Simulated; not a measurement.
# Phonons of YbMn₂Sb₂

YbMn₂Sb₂ (space group P3̄m1, No. 164); a = 4.337 Å and c = 7.121 Å. The phonons were computed with PBEsol from force constants that density-functional perturbation theory gave on 3 × 3 × 2 wavevectors (a plane-wave cutoff of 420 eV and 9 × 9 × 6 k-points), at the computed lattice constants. The density of states beside it is slightly smoothed.

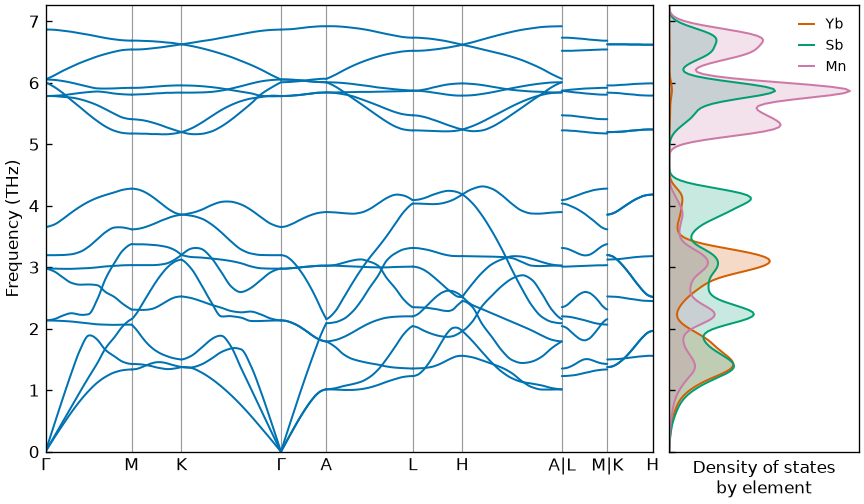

With five atoms in the primitive cell there are 15 branches, three of them acoustic. On the lines shown the spectrum ends at 6.92 THz, at A. Between 4.31 and 5.16 THz there are no modes; this gap parts the lower 9 branches from the upper 6. Half of the modes lie below 3.54 THz, and the density of states is highest near 5.88 THz. With these modes the heat capacity at 300 K is 96 % of the Dulong–Petit value.

The run is spin-polarised and antiferromagnetic; other magnetic orders weren't compared here.

Run time: 30 s on 1 × NVIDIA GB200 with 16 threads of Arm Neoverse V2, shared host (DFPT phonons, PBEsol, spin-polarised, YbMn2Sb2, 5 atoms, k-mesh 9×9×6, cutoff 420 eV, q-mesh 3×3×2).
